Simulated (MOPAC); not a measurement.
# C6H6 (SMILES c1ccccc1): RM1

Aim: a structure relaxation of C6H6. 

The results are computed with MOPAC 23.2.5.

4 further runs of the same task are left out: 4 set aside as unsound or not needed.

**The experiment to reproduce.**

From Active Thermochemical Tables, for the gas at 298.15 K: heat of formation 19.9 kcal/mol.

How close the calculation comes is told below.

## (1) The structure to begin with

C6H6 has 12 atoms, charge 0, and is taken as a singlet. SMILES: `c1ccccc1`. All atoms were displaced at random from a relaxed shape. The run starts from this shape.

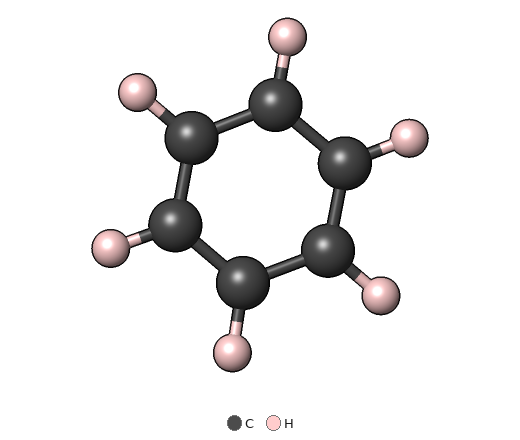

The structure, seen from a chosen angle (carbon dark grey, hydrogen pink).

## (2) A structure relaxation at RM1

Input file run.mop:

```
RM1 GNORM=0.05 CYCLES=300 BONDS DISP GRADIENTS THREADS=1 AUX(PRECISION=6)
job C6H6

C     -0.882698 +1    -0.990469 +1     0.440880 +1
C      0.378866 +1    -0.832860 +1     1.023737 +1
C      1.245415 +1     0.136977 +1     0.603641 +1
C      0.881684 +1     0.985363 +1    -0.428158 +1
C     -0.383338 +1     0.832616 +1    -1.037590 +1
C     -1.261438 +1    -0.129830 +1    -0.614379 +1
H     -1.547580 +1    -1.749848 +1     0.766946 +1
H      0.667298 +1    -1.491561 +1     1.860574 +1
H      2.197427 +1     0.232892 +1     1.068883 +1
H      1.539841 +1     1.781202 +1    -0.770033 +1
H     -0.666353 +1     1.489894 +1    -1.852356 +1
H     -2.226701 +1    -0.249462 +1    -1.065412 +1
```

Command:

```bash
$ mopac run.mop
```

run.out:

```text
MOPAC v23.2.5
RM1 CALCULATION RESULTS
[...]
 *  GNORM      - EXIT WHEN GRADIENT NORM DROPS BELOW 0.050
[...]
           Empirical Formula: C6 H6  =    12 atoms
      MOLECULAR POINT GROUP   :   C2h
[...]
 CYCLE:     1 TIME:   0.008 TIME LEFT:  2.00D  GRAD.:   101.412 HEAT:  25.38151
[...]
 CYCLE:    28 TIME:   0.000 TIME LEFT:  2.00D  GRAD.:     0.044 HEAT:  23.02077
[...]
     SCF FIELD WAS ACHIEVED
[...]
                              SUM =         23.02077 KCAL/MOL = FINAL HEAT OF FORMATION
          TOTAL ENERGY            =       -835.98894 EV
          ELECTRONIC ENERGY       =      -3289.65521 EV
          CORE-CORE REPULSION     =       2453.66626 EV
          COSMO AREA              =        118.70 SQUARE ANGSTROMS
          COSMO VOLUME            =        107.23 CUBIC ANGSTROMS
          GRADIENT NORM           =          0.04385          =       0.01266 PER ATOM
          IONIZATION POTENTIAL    =          9.433447 EV
          HOMO LUMO ENERGIES (EV) =         -9.433  0.744
          NO. OF FILLED LEVELS    =         15
          MOLECULAR WEIGHT        =         78.1134         POINT GROUP:  D6h
[...]
              NET ATOMIC CHARGES AND DIPOLE CONTRIBUTIONS
  ATOM NO.   TYPE          CHARGE      No. of ELECS.   s-Pop       p-Pop
    1          C          -0.103706        4.1037     1.17873     2.92498
    2          C          -0.103682        4.1037     1.17873     2.92495
    3          C          -0.103676        4.1037     1.17873     2.92495
    4          C          -0.103683        4.1037     1.17871     2.92497
    5          C          -0.103674        4.1037     1.17871     2.92497
    6          C          -0.103696        4.1037     1.17872     2.92498
    7          H           0.103676        0.8963     0.89632
    8          H           0.103694        0.8963     0.89631
    9          H           0.103687        0.8963     0.89631
   10          H           0.103687        0.8963     0.89631
   11          H           0.103683        0.8963     0.89632
   12          H           0.103690        0.8963     0.89631
 DIPOLE           X         Y         Z       TOTAL
 POINT-CHG.     0.000    -0.000    -0.000     0.001
 HYBRID        -0.000    -0.000    -0.000     0.000
 SUM            0.000    -0.000    -0.000     0.001
[...]
 * JOB ENDED NORMALLY *
[...]
```

Run time: 0.12 s. Hardware: 1 thread of Arm Neoverse N1, shared host.

Steps, from the record of the run:

```csv
step,energy from the first frame kept (eV),largest force (eV/Å)
0,0.0000,2.1036
2,-0.0898,0.6972
4,-0.0985,0.2919
6,-0.1009,0.1305
8,-0.1014,0.1648
10,-0.1020,0.1086
12,-0.1022,0.0317
14,-0.1023,0.0305
16,-0.1023,0.0115
18,-0.1024,0.0045
20,-0.1024,0.0084
22,-0.1024,0.0016
24,-0.1024,0.0015
26,-0.1024,0.0009
27,-0.1024,0.0010
```

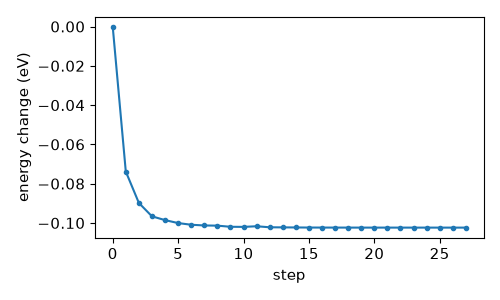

Energy along the run.

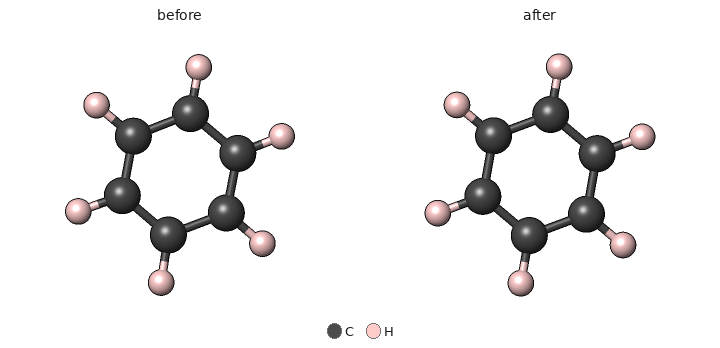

Before and after, at one scale.

After the run. Bond lengths: C1–C2 1.390 Å, C2–C3 1.390 Å, C3–C4 1.390 Å, C4–C5 1.390 Å, C1–C6 1.390 Å, C5–C6 1.390 Å, C1–H7 1.094 Å, C2–H8 1.094 Å, C3–H9 1.094 Å, C4–H10 1.094 Å, C5–H11 1.094 Å, C6–H12 1.094 Å. Some angles: C1–C2–C3 120.0°, C2–C1–C6 120.0°, C2–C3–C4 120.0°, C3–C4–C5 120.0°, C4–C5–C6 120.0°, C1–C6–C5 120.0°, C1–C2–H8 120.0°, C3–C2–H8 120.0°, C2–C1–H7 120.0°, C6–C1–H7 120.0°.

## (3) What came out

Level: RM1.

```
               quantity          value
total energy at the end   -30.72203 Eh
          dipole moment         0.00 D
            HOMO energy       -9.43 eV
            LUMO energy        0.74 eV
          HOMO–LUMO gap       10.18 eV
      heat of formation  23.0 kcal/mol
```

What this shows: At the final geometry: Bond lengths: C1–C2 1.390 Å, C2–C3 1.390 Å, C3–C4 1.390 Å, C4–C5 1.390 Å, C1–C6 1.390 Å, C5–C6 1.390 Å, C1–H7 1.094 Å, C2–H8 1.094 Å, C3–H9 1.094 Å, C4–H10 1.094 Å, C5–H11 1.094 Å, C6–H12 1.094 Å. Some angles: C1–C2–C3 120.0°, C2–C1–C6 120.0°, C2–C3–C4 120.0°, C3–C4–C5 120.0°, C4–C5–C6 120.0°, C1–C6–C5 120.0°, C1–C2–H8 120.0°, C3–C2–H8 120.0°, C2–C1–H7 120.0°, C6–C1–H7 120.0°. The optimisation took 27 steps and changed the energy by -0.102 eV. The measured heat of formation at 298 K is 19.9 kcal/mol (Active Thermochemical Tables); the method is off by +3.1 kcal/mol.
